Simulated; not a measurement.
# TiNH2 (sextet): PBE, r2SCAN, PBE0, B3LYP over vertical spin and charge gaps and displaced geometries, def2-SVP, part 2 of 3

Gaussian basis; def2-SVP, all electrons in the functionals. The steps go on from the part before.

## 13. r2SCAN, charge 1, septet

File in.yaml:

```yaml
crystal:
  periodic: [false, false, false]
  atoms:
    - {symbol: Ti, position_ang: [0.000000, 0.000000, -0.625607]}
    - {symbol: N, position_ang: [0.000000, 0.000000, 1.791593]}
    - {symbol: H, position_ang: [0.000000, 0.819700, 2.406693]}
    - {symbol: H, position_ang: [0.000000, -0.819700, 2.406693]}
basis:
  gaussian: {orbitals: def2-SVP}
total_charge: 1
magnetization: {spin_polarized: true, initial_magnetization: 6}
hamiltonian: {xc: {name: r2SCAN}}
output: {forces: true}
```

Command:

```
dft run in.yaml --threads 1 --pin off --events-out ev --progress --plain --max-ram 2393MiB
```

Log:

```text
Functional definition: r2SCAN
  name "r2SCAN"
  cite "Furness, Kaplan, Ning, Perdew & Sun, J. Phys. Chem. Lett. 11, 8208 (2020) doi:10.1021/acs.jpclett.0c02405"
  cite "Furness, Kaplan, Ning, Perdew & Sun, J. Phys. Chem. Lett. 11, 9248 (2020) doi:10.1021/acs.jpclett.0c03077"
  parent r2scan
  parameter k0 = 0.174
  parameter k1 = 0.065
  parameter a1 = 4.9479
  exchange = r2scan_x(k0 = k0, k1 = k1, a1 = a1)
  correlation = r2scan_c
668 factors; their error is unknown
mean field evaluation 1: about -24597.8502 eV, gradient 4.4e1 eV
mean field evaluation 2: about -24552.2225 eV, gradient 7.6e1 eV
mean field evaluation 4: about -24604.4897 eV, gradient 2.9e1 eV
mean field evaluation 8: about -24613.8166 eV, gradient 1.3e-1 eV
mean field evaluation 16: about -24613.7788 eV, gradient 2.8e-4 eV
mean field evaluation 32: about -24613.7788 eV, gradient 1.9e-7 eV
mean field evaluation 64: about -24613.7716 eV, gradient 3.1e-6 eV
mean field evaluation 96: about -24613.7205 eV, gradient 1.0e0 eV
mean field evaluation 128: about -24613.7784 eV, gradient 1.4e-1 eV
mean field evaluation 160: about -24612.3460 eV, gradient 6.0e0 eV
mean field -24613.77883887 eV, -904.5396885098 hartree, gradient 7.7e-9 eV, S^2 12.005613; 16 other end points of the search recorded, 0 dependent functions left out
the calculation of the forces begins
reference -24613.77886412 eV, -904.5396894380 hartree; 18, 12 occupied and 37, 43 virtual orbitals, 668 factors
Total energy: -24613.77886412 eV, -904.5396894380 hartree
Atom 0 at     0.000000     0.000000    -0.625607 Å, force    -0.000000    -0.000000    -1.639441 eV/Å
Atom 1 at     0.000000     0.000000     1.791593 Å, force     0.000000    -0.000000     2.702459 eV/Å
Atom 2 at     0.000000     0.819700     2.406693 Å, force    -0.000000     2.875565    -0.531509 eV/Å
Atom 3 at     0.000000    -0.819700     2.406693 Å, force    -0.000000    -2.875565    -0.531509 eV/Å
Dipole moment:    -0.000000    -0.000000     1.329301 e Å
```

It took 62 s on 1 thread of Arm Neoverse V2, shared host.

From the report: ⟨S²⟩ of the determinant 12.006 (pure septet: 12.00).

From charge 0, sextet: +292.1 kcal/mol.

## 14. r2SCAN, displaced geometry v1

File in.yaml:

```yaml
crystal:
  periodic: [false, false, false]
  atoms:
    - {symbol: Ti, position_ang: [0.000317, 0.003168, -0.621935]}
    - {symbol: N, position_ang: [-0.000516, -0.012975, 1.784112]}
    - {symbol: H, position_ang: [0.047448, 0.866035, 2.356598]}
    - {symbol: H, position_ang: [-0.055329, -0.836179, 2.386401]}
basis:
  gaussian: {orbitals: def2-SVP}
magnetization: {spin_polarized: true, initial_magnetization: 5}
hamiltonian: {xc: {name: r2SCAN}}
```

Same command.

Log, cut to the lines that bear on the results:

```text
Functional definition: r2SCAN
  name "r2SCAN"
  cite "Furness, Kaplan, Ning, Perdew & Sun, J. Phys. Chem. Lett. 11, 8208 (2020) doi:10.1021/acs.jpclett.0c02405"
  cite "Furness, Kaplan, Ning, Perdew & Sun, J. Phys. Chem. Lett. 11, 9248 (2020) doi:10.1021/acs.jpclett.0c03077"
  parent r2scan
[...]
668 factors; their error is unknown
[...]
mean field -24626.41730050 eV, -905.0041434083 hartree, gradient 5.7e-6 eV, S^2 8.754822; 10 other end points of the search recorded, 0 dependent functions left out
reference -24626.41733868 eV, -905.0041448112 hartree; 18, 13 occupied and 37, 42 virtual orbitals, 668 factors
Total energy: -24626.41733868 eV, -905.0041448112 hartree
```

Wall time 1.8 min (1 thread of Arm Neoverse V2, shared host).

From the report: ⟨S²⟩ of the determinant 8.755 (pure sextet: 8.75).

From charge 0, sextet: +0.6 kcal/mol.

## 15. r2SCAN, displaced geometry v2

File in.yaml:

```yaml
crystal:
  periodic: [false, false, false]
  atoms:
    - {symbol: Ti, position_ang: [0.037619, -0.000205, -0.628543]}
    - {symbol: N, position_ang: [-0.127255, 0.008169, 1.800250]}
    - {symbol: H, position_ang: [-0.050634, 0.795445, 2.407170]}
    - {symbol: H, position_ang: [0.032474, -0.899225, 2.425384]}
basis:
  gaussian: {orbitals: def2-SVP}
magnetization: {spin_polarized: true, initial_magnetization: 5}
hamiltonian: {xc: {name: r2SCAN}}
```

Same command.

Log, cut to the lines that bear on the results:

```text
Functional definition: r2SCAN
  name "r2SCAN"
  cite "Furness, Kaplan, Ning, Perdew & Sun, J. Phys. Chem. Lett. 11, 8208 (2020) doi:10.1021/acs.jpclett.0c02405"
  cite "Furness, Kaplan, Ning, Perdew & Sun, J. Phys. Chem. Lett. 11, 9248 (2020) doi:10.1021/acs.jpclett.0c03077"
  parent r2scan
[...]
668 factors; their error is unknown
[...]
mean field -24626.29836512 eV, -904.9997726135 hartree, gradient 9.4e-6 eV, S^2 8.754819; 10 other end points of the search recorded, 0 dependent functions left out
reference -24626.29840309 eV, -904.9997740089 hartree; 18, 13 occupied and 37, 42 virtual orbitals, 668 factors
Total energy: -24626.29840309 eV, -904.9997740089 hartree
```

Run time: 75 s. Hardware: 1 thread of Arm Neoverse V2, shared host.

From the report: ⟨S²⟩ of the determinant 8.755 (pure sextet: 8.75).

From charge 0, sextet: +3.4 kcal/mol.

## 16. PBE0, charge 0, sextet

File in.yaml:

```yaml
crystal:
  periodic: [false, false, false]
  atoms:
    - {symbol: Ti, position_ang: [0.000000, 0.000000, -0.625607]}
    - {symbol: N, position_ang: [0.000000, 0.000000, 1.791593]}
    - {symbol: H, position_ang: [0.000000, 0.819700, 2.406693]}
    - {symbol: H, position_ang: [0.000000, -0.819700, 2.406693]}
basis:
  gaussian: {orbitals: def2-SVP}
magnetization: {spin_polarized: true, initial_magnetization: 5}
hamiltonian: {xc: {name: PBE0}}
output: {forces: true, orbitals: {seedname: orbitals}}
```

The command is unchanged.

Log:

```text
Functional definition: PBE0
  name "PBE0"
  cite "Adamo & Barone, J. Chem. Phys. 110, 6158 (1999) doi:10.1063/1.478522"
  cite "Perdew, Burke & Ernzerhof, Phys. Rev. Lett. 77, 3865 (1996) doi:10.1103/PhysRevLett.77.3865"
  parent pbe
  parameter a = 0.25
  parameter kappa = 0.804
  parameter beta = 0.06672455060314922
  exchange = (1 - a)*pbe_x(kappa = kappa, mu = beta*pi^2/3) + a*exact_x
  correlation = pbe_c(beta = beta)
600 factors; integrals over basis functions are off by at most 4.8e-4 eV
mean field evaluation 1: about -24616.2654 eV, gradient 2.7e1 eV
mean field evaluation 2: about -24597.8691 eV, gradient 4.1e1 eV
mean field evaluation 4: about -24620.3598 eV, gradient 7.0e0 eV
mean field evaluation 8: about -24620.9014 eV, gradient 7.7e-2 eV
mean field evaluation 16: about -24620.9018 eV, gradient 2.5e-3 eV
mean field evaluation 32: about -24620.9018 eV, gradient 5.5e-7 eV
mean field -24620.90179891 eV, -904.8014524634 hartree, gradient 2.8e-7 eV, S^2 8.753283; 3 other end points of the search recorded, 0 dependent functions left out
the calculation of the forces begins
reference -24620.90184198 eV, -904.8014540463 hartree; 18, 13 occupied and 37, 42 virtual orbitals, 600 factors
Total energy: -24620.90184198 eV, -904.8014540463 hartree
Atom 0 at     0.000000     0.000000    -0.625607 Å, force     0.000000     0.000000     0.057268 eV/Å
Atom 1 at     0.000000     0.000000     1.791593 Å, force    -0.000000    -0.000000    -0.516813 eV/Å
Atom 2 at     0.000000     0.819700     2.406693 Å, force     0.000000     0.190012     0.229773 eV/Å
Atom 3 at     0.000000    -0.819700     2.406693 Å, force     0.000000    -0.190012     0.229773 eV/Å
Dipole moment:    -0.000000    -0.000000     0.874047 e Å
```

Wall time 13 s (1 thread of Arm Neoverse V2, shared host).

From the report: ⟨S²⟩ of the determinant 8.753 (pure sextet: 8.75).

## 17. PBE0, charge 0, quartet

in.yaml: that of step 16 with these lines changed.

```diff
@@ -9,4 +9,4 @@
   gaussian: {orbitals: def2-SVP}
-magnetization: {spin_polarized: true, initial_magnetization: 5}
+magnetization: {spin_polarized: true, initial_magnetization: 3}
 hamiltonian: {xc: {name: PBE0}}
-output: {forces: true, orbitals: {seedname: orbitals}}
+output: {orbitals: {seedname: orbitals}}
```

Launched as before.

Log, cut to the lines that bear on the results:

```text
Functional definition: PBE0
  name "PBE0"
  cite "Adamo & Barone, J. Chem. Phys. 110, 6158 (1999) doi:10.1063/1.478522"
  cite "Perdew, Burke & Ernzerhof, Phys. Rev. Lett. 77, 3865 (1996) doi:10.1103/PhysRevLett.77.3865"
  parent pbe
[...]
600 factors; integrals over basis functions are off by at most 4.8e-4 eV
[...]
mean field -24623.15859666 eV, -904.8843882509 hartree, gradient 3.1e-6 eV, S^2 3.792105; 3 other end points of the search recorded, 0 dependent functions left out
reference -24623.15864194 eV, -904.8843899151 hartree; 17, 14 occupied and 38, 41 virtual orbitals, 600 factors
Total energy: -24623.15864194 eV, -904.8843899151 hartree
```

Wall time 6.5 s (1 thread of Arm Neoverse V2, shared host).

From the report: ⟨S²⟩ of the determinant 3.792 (pure quartet: 3.75).

From charge 0, sextet: -52.0 kcal/mol.

The fields below are evaluated on a grid from the run's orbitals.

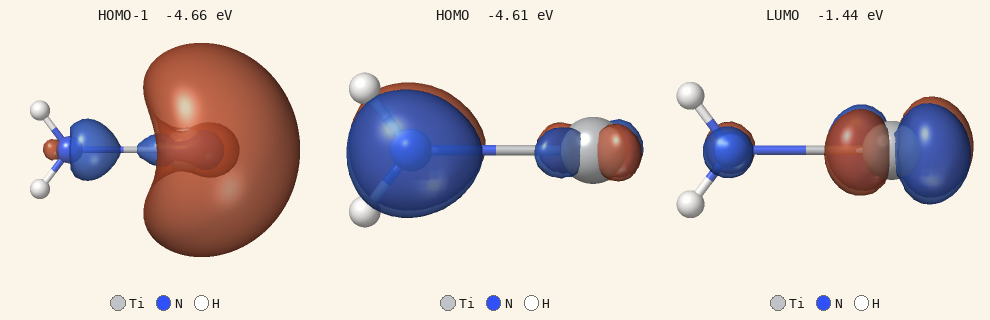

Frontier orbitals at PBE0/def2-SVP (alpha spin); each surface holds 70 % of the orbital's density, blue and red mark the sign.

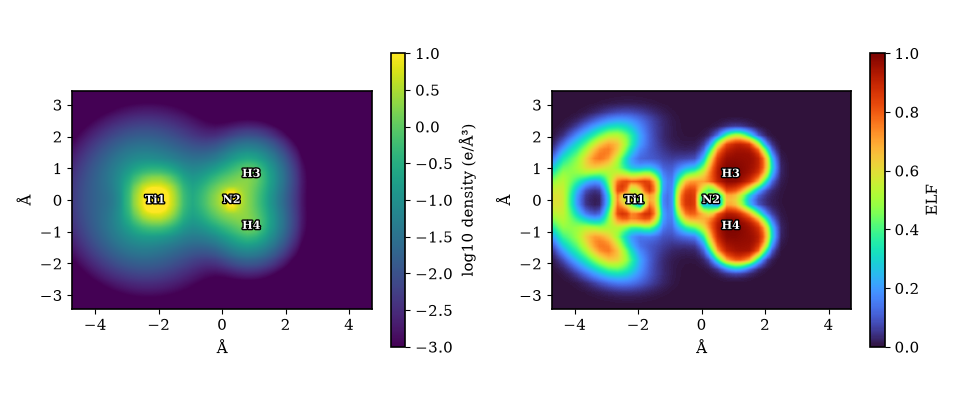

Density (left) and ELF (right) in a plane through or near 4 of the atoms.

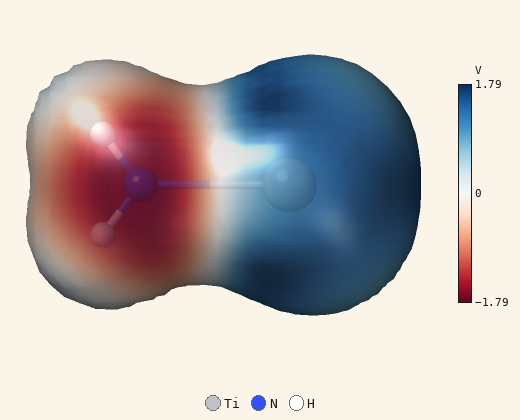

Electrostatic potential on the surface of density 0.002 e/bohr³; red is low, blue high. It runs from -1.79 V near N2 to 1.75 V near Ti1.

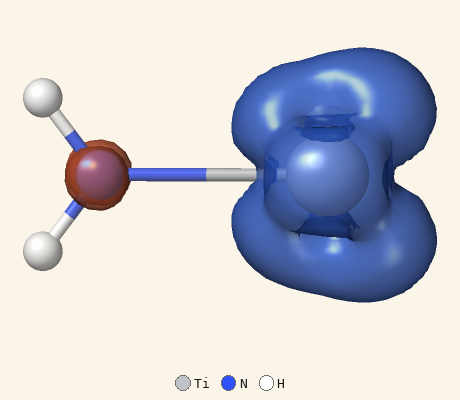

Spin density at ±0.08 e/Å³ (alpha excess blue, beta excess red).

## 18. PBE0, charge 0, octet

in.yaml: that of step 17 with these lines changed.

```diff
@@ -9,3 +9,3 @@
   gaussian: {orbitals: def2-SVP}
-magnetization: {spin_polarized: true, initial_magnetization: 3}
+magnetization: {spin_polarized: true, initial_magnetization: 7}
 hamiltonian: {xc: {name: PBE0}}
```

Launched as before.

Log, cut to the lines that bear on the results:

```text
Functional definition: PBE0
  name "PBE0"
  cite "Adamo & Barone, J. Chem. Phys. 110, 6158 (1999) doi:10.1063/1.478522"
  cite "Perdew, Burke & Ernzerhof, Phys. Rev. Lett. 77, 3865 (1996) doi:10.1103/PhysRevLett.77.3865"
  parent pbe
[...]
600 factors; integrals over basis functions are off by at most 4.8e-4 eV
[...]
mean field -24611.98006782 eV, -904.4735848930 hartree, gradient 2.0e-6 eV, S^2 15.753009; 3 other end points of the search recorded, 0 dependent functions left out
reference -24611.98011057 eV, -904.4735864642 hartree; 19, 12 occupied and 36, 43 virtual orbitals, 600 factors
Total energy: -24611.98011057 eV, -904.4735864642 hartree
```

Run time: 8 s. Hardware: 1 thread of Arm Neoverse V2, shared host.

From the report: ⟨S²⟩ of the determinant 15.753 (pure octet: 15.75).

From charge 0, sextet: +205.7 kcal/mol.

## 19. PBE0, charge 1, quintet

in.yaml: that of step 18 with these lines changed.

```diff
@@ -9,3 +9,4 @@
   gaussian: {orbitals: def2-SVP}
-magnetization: {spin_polarized: true, initial_magnetization: 7}
+total_charge: 1
+magnetization: {spin_polarized: true, initial_magnetization: 4}
 hamiltonian: {xc: {name: PBE0}}
```

Launched as before.

Log, cut to the lines that bear on the results:

```text
Functional definition: PBE0
  name "PBE0"
  cite "Adamo & Barone, J. Chem. Phys. 110, 6158 (1999) doi:10.1063/1.478522"
  cite "Perdew, Burke & Ernzerhof, Phys. Rev. Lett. 77, 3865 (1996) doi:10.1103/PhysRevLett.77.3865"
  parent pbe
[...]
600 factors; integrals over basis functions are off by at most 4.8e-4 eV
[...]
mean field -24616.44987517 eV, -904.6378472836 hartree, gradient 1.8e-6 eV, S^2 6.003554; 7 other end points of the search recorded, 0 dependent functions left out
reference -24616.44990519 eV, -904.6378483866 hartree; 17, 13 occupied and 38, 42 virtual orbitals, 600 factors
Total energy: -24616.44990519 eV, -904.6378483866 hartree
```

Wall time 36 s (1 thread of Arm Neoverse V2, shared host).

From the report: ⟨S²⟩ of the determinant 6.004 (pure quintet: 6.00).

From charge 0, sextet: +102.7 kcal/mol.

## 20. PBE0, charge 1, septet

in.yaml: that of step 19 with these lines changed.

```diff
@@ -10,4 +10,4 @@
 total_charge: 1
-magnetization: {spin_polarized: true, initial_magnetization: 4}
+magnetization: {spin_polarized: true, initial_magnetization: 6}
 hamiltonian: {xc: {name: PBE0}}
-output: {orbitals: {seedname: orbitals}}
+output: {forces: true, orbitals: {seedname: orbitals}}
```

Launched as before.

Log:

```text
Functional definition: PBE0
  name "PBE0"
  cite "Adamo & Barone, J. Chem. Phys. 110, 6158 (1999) doi:10.1063/1.478522"
  cite "Perdew, Burke & Ernzerhof, Phys. Rev. Lett. 77, 3865 (1996) doi:10.1103/PhysRevLett.77.3865"
  parent pbe
  parameter a = 0.25
  parameter kappa = 0.804
  parameter beta = 0.06672455060314922
  exchange = (1 - a)*pbe_x(kappa = kappa, mu = beta*pi^2/3) + a*exact_x
  correlation = pbe_c(beta = beta)
600 factors; integrals over basis functions are off by at most 4.8e-4 eV
mean field evaluation 1: about -24594.9166 eV, gradient 4.0e1 eV
mean field evaluation 2: about -24551.8272 eV, gradient 6.9e1 eV
mean field evaluation 4: about -24607.7279 eV, gradient 6.1e0 eV
mean field evaluation 8: about -24608.1532 eV, gradient 4.5e-1 eV
mean field evaluation 16: about -24608.1565 eV, gradient 1.2e-2 eV
mean field evaluation 32: about -24608.1560 eV, gradient 4.4e-3 eV
mean field -24608.15655594 eV, -904.3330734233 hartree, gradient 7.5e-10 eV, S^2 12.004154; 3 other end points of the search recorded, 0 dependent functions left out
the calculation of the forces begins
reference -24608.15660153 eV, -904.3330750987 hartree; 18, 12 occupied and 37, 43 virtual orbitals, 600 factors
Total energy: -24608.15660153 eV, -904.3330750987 hartree
Atom 0 at     0.000000     0.000000    -0.625607 Å, force     0.000000     0.000000    -1.695062 eV/Å
Atom 1 at     0.000000     0.000000     1.791593 Å, force    -0.000000    -0.000000     2.945445 eV/Å
Atom 2 at     0.000000     0.819700     2.406693 Å, force     0.000000     2.882419    -0.625192 eV/Å
Atom 3 at     0.000000    -0.819700     2.406693 Å, force     0.000000    -2.882419    -0.625192 eV/Å
Dipole moment:    -0.000000    -0.000000     1.324584 e Å
```

Wall time 15 s (1 thread of Arm Neoverse V2, shared host).

From the report: ⟨S²⟩ of the determinant 12.004 (pure septet: 12.00).

From charge 0, sextet: +293.9 kcal/mol.

## 21. PBE0, displaced geometry v1

File in.yaml:

```yaml
crystal:
  periodic: [false, false, false]
  atoms:
    - {symbol: Ti, position_ang: [0.000317, 0.003168, -0.621935]}
    - {symbol: N, position_ang: [-0.000516, -0.012975, 1.784112]}
    - {symbol: H, position_ang: [0.047448, 0.866035, 2.356598]}
    - {symbol: H, position_ang: [-0.055329, -0.836179, 2.386401]}
basis:
  gaussian: {orbitals: def2-SVP}
magnetization: {spin_polarized: true, initial_magnetization: 5}
hamiltonian: {xc: {name: PBE0}}
output: {orbitals: {seedname: orbitals}}
```

The command is unchanged.

Log, cut to the lines that bear on the results:

```text
Functional definition: PBE0
  name "PBE0"
  cite "Adamo & Barone, J. Chem. Phys. 110, 6158 (1999) doi:10.1063/1.478522"
  cite "Perdew, Burke & Ernzerhof, Phys. Rev. Lett. 77, 3865 (1996) doi:10.1103/PhysRevLett.77.3865"
  parent pbe
[...]
598 factors; integrals over basis functions are off by at most 1.2e-3 eV
[...]
mean field -24620.87462575 eV, -904.8004538682 hartree, gradient 4.5e-6 eV, S^2 8.753346; 6 other end points of the search recorded, 0 dependent functions left out
reference -24620.87466887 eV, -904.8004554528 hartree; 18, 13 occupied and 37, 42 virtual orbitals, 598 factors
Total energy: -24620.87466887 eV, -904.8004554528 hartree
```

Run time: 18 s. Hardware: 1 thread of Arm Neoverse V2, shared host.

From the report: ⟨S²⟩ of the determinant 8.753 (pure sextet: 8.75).

From charge 0, sextet: +0.6 kcal/mol.

(Continued in part 3 of 3.)
